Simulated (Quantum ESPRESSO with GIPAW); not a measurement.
# Strain and the 25Mg shielding in MgF2 (Sellaite)

GIPAW runs (PBEsol, plane-wave PAW from pslibrary 1.0.0 recipes, cutoffs 65 and 390 Ry, one 4×4×6 mesh for all shielding runs; Quantum ESPRESSO with GIPAW, a patched development version; no spin-orbit coupling, no macroscopic shape term) on MgF2 (Sellaite), space group P4_2/mnm before straining. The cell below is strained along the z axis of the cell given, with the other two held, and the atoms are relaxed in pw.x at each strain, zero included.

```
Mg F
1.0
     4.62500    0.00000    0.00000
     0.00000    4.62500    0.00000
     0.00000    0.00000    3.05200
Mg F
2 4
Direct
  0.50000 0.50000 0.50000
  0.00000 0.00000 0.00000
  0.80300 0.19700 0.50000
  0.69700 0.69700 0.00000
  0.19700 0.80300 0.50000
  0.30300 0.30300 0.00000
```

The cell is an entry of the Crystallography Open Database.

The bonds are those of Mg (atom 1; MgF6). One row is withheld.

```tsv
strain (%)	mean bond (Å)	σ_iso Mg (ppm)	σ_iso F (ppm)	span Mg (ppm)
-2	1.9772	554.79	347.30	13.6
-1.5	1.9809	555.61	347.57	13.9
-1	1.9845	?	?	?
0	1.9921	558.00	348.30	14.5
+0.5	1.9960	558.79	348.52	14.6
+1	1.9997	559.56	348.73	14.8
+2	2.0072	561.08	349.08	15.2
```

**Task.** Fit σ_iso of Mg against strain, judge whether a straight line is enough, and predict the withheld row at -1 %.

1. With n = 6: Σx = 0.000, Σy = 3347.83, Σx² = 11.5000, Σxy = 18.120.

2. Slope b = (nΣxy − ΣxΣy)/(nΣx² − (Σx)²) = 1.58 ppm per %, intercept a = (Σy − bΣx)/n = 557.97 ppm.

3. Residuals (run less line), in the order of the table: -0.03, +0.00, +0.03, +0.03, +0.01, -0.04 ppm. They bend in one sense; the largest is 0.7 % of the range of σ, so a line serves for most purposes and a parabola takes up the rest: σ = 558.00 + 1.572 x − 0.017 x², with residuals of 0.01 ppm or less.

4. At -1 % (inside the fitted range) the line gives 556.40 ppm and the parabola 556.42 ppm.

5. The run gives:

```tsv
strain (%)	mean bond (Å)	σ_iso Mg (ppm)	σ_iso F (ppm)	span Mg (ppm)
-1	1.9845	556.40	347.82	14.2
```

Prediction less run: the line misses by -0.00 ppm, the parabola by +0.02 ppm. By the parabola, a strain of +1 % changes σ of Mg by +1.56 ppm and one of −1 % by -1.59 ppm; the mean slope is +1.58 ppm per %, or 2.1 ppm for 0.01 Å of mean bond length. The shift moves the opposite way, scaled by the slope of a reference line. Over the table σ of F goes from 347.30 to 349.08 ppm. Zero strain is the database's lattice with relaxed atoms, not this functional's rest cell, and neither cutoff nor mesh was tested for the slopes. The omitted shape term, common to all sites, changes with strain too. This build of gipaw.x prints that it is not audited and that its numbers are no references by themselves. The relaxations ran on cheaper settings and stop at small residual forces, which adds noise that small residuals can't be told from. 25Mg is quadrupolar, so a real line also moves with the field gradient, which is not computed here.

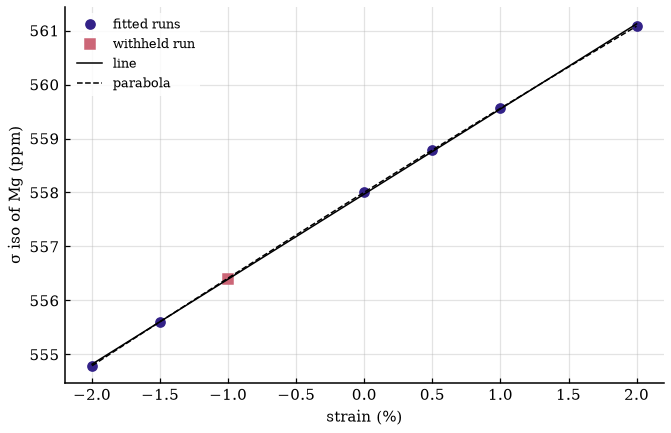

σ_iso of Mg against strain.

Wall times in the study that this comes from, which may hold more runs than are used here (PBEsol, MgF2, 6 atoms, k-mesh 4×4×6, cutoff 65 Ry), all on 4 MPI ranks of Arm Neoverse V1, shared host:

| program | run | runs | wall time |
| --- | --- | --- | --- |
| Quantum ESPRESSO's pw.x | SCF | 7 | 12 to 13 s each |
| Quantum ESPRESSO's gipaw.x | NMR shieldings | 7 | 4.1 to 4.3 min each |

Each time is that of one step. Some steps read the files of earlier runs, which need not all be listed here.

[Banner, clock, file and message-heading lines were taken out of the pw.x and gipaw.x logs.]

[Logs are printed without paths, hosts, clocks, repeated set-up lines and the standing remarks that a program may print on its own settings, such as how far it seeks lower states.]

[Hosts, paths, dates, database ids (printed as entryN), source tags and the programs' standing remarks are cut or masked in the printed files.]

[This study's Quantum ESPRESSO runs used a patched development version (8.0dev).]
